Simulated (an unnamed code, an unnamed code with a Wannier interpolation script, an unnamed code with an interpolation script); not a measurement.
A series of runs on SrTiO3 (Tausonite).

```
Sr Ti O
1.0
     3.90528    0.00000    0.00000
     0.00000    3.90528    0.00000
     0.00000    0.00000    3.90528
Sr Ti O
1 1 3
Direct
  0.50000 0.50000 0.50000
  0.00000 0.00000 0.00000
  0.50000 0.00000 0.00000
  0.00000 0.50000 0.00000
  0.00000 0.00000 0.50000
```

Geometry: measured cell, hydrostatic strain, ions relaxed with LDA. The runs that relaxed it are not among those shown. PAW set soft_2, made with PBE.

Wannier-interpolated G0W0 bands on LDA under hydrostatic strain (4×4×4 mesh, 273 empty bands, screening to 160 eV); levels count from the valence top. The strain is equal on all axes where it is called hydrostatic, and the count of bands follows a fixed energy. Program: unnamed code.

```tsv
run	strain (%)	LDA gap (eV)	G0W0 gap (eV)
-2 %	-2	1.868	3.634
-1 %	-1	1.816	3.552
+0 %	0	1.763	3.465
+2 %	2	1.657	3.283
```

**Question.** Fit the last column against the strain by a straight line and predict the withheld run, +1 % (strain = 1). How good is the prediction?

Least squares: the means are x = -0.25 and y = 3.483 eV; Σ(x − x̄)(y − ȳ) = -0.7705 and Σ(x − x̄)² = 8.75, so the slope is -0.08806.

G0W0: 3.461 −0.0881 x eV, with an r.m.s. residual of 0.003 eV. It predicts 3.373 eV; the run gave 3.375 eV, a miss of +0.002 eV, 1 % of the range of the series. The prediction is good.

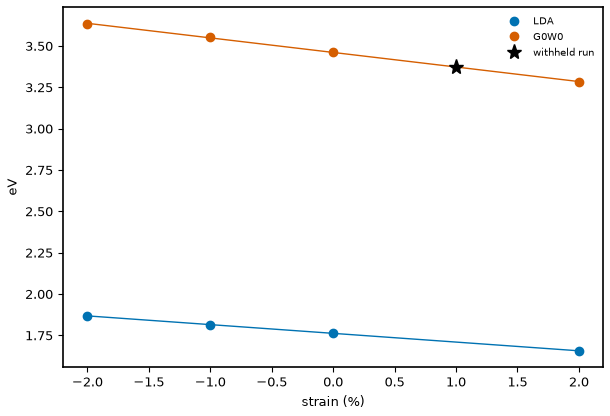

The fit and the withheld run.

The slopes are −53 (LDA) and −88 (G0W0) meV per % of length; a third of that, times 100, is the volume deformation potential of the gap, -2.9 eV in G0W0.

Limits: not at the basis limit; no spin-orbit coupling; coarse k mesh.

Wall times in the study that this comes from, which may hold more runs than are used here (unnamed code, LDA, SrTiO3, 5 atoms, k-mesh 4×4×4, cutoff 420 eV), all on 1 × NVIDIA GB200 with 16 threads of Arm Neoverse V2, shared host:

| run | empty bands | screening cutoff | frequencies | runs | wall time |
| --- | --- | --- | --- | --- | --- |
| SCF and bands | – | – | – | 5 | 1.4 to 1.6 s each |
| SCF and Wannier overlaps | – | – | – | 5 | 3 to 3.2 s each |
| G0W0 | 273 | 160 eV | contour deformation | 1 | 3 s |
| G0W0 | 282 | 160 eV | contour deformation | 1 | 4 s |
| G0W0 | 265 | 160 eV | contour deformation | 1 | 3.7 s |
| G0W0 | 290 | 160 eV | contour deformation | 1 | 3.4 s |
| G0W0 | 257 | 160 eV | contour deformation | 1 | 2.9 s |

[Paths, hosts, dates, memory and timing lines, banners, echoed tables and standing remarks are left out of the program output.]

[Logs are printed without paths, hosts, clocks, repeated set-up lines and the standing remarks that a program may print on its own settings, such as how far it seeks lower states.]

[Runs of the session that timed out or met a known fault of the program may be left out.]

[Hosts, paths, dates, database ids (printed as entryN), source tags and the programs' standing remarks are cut or masked in the printed files.]
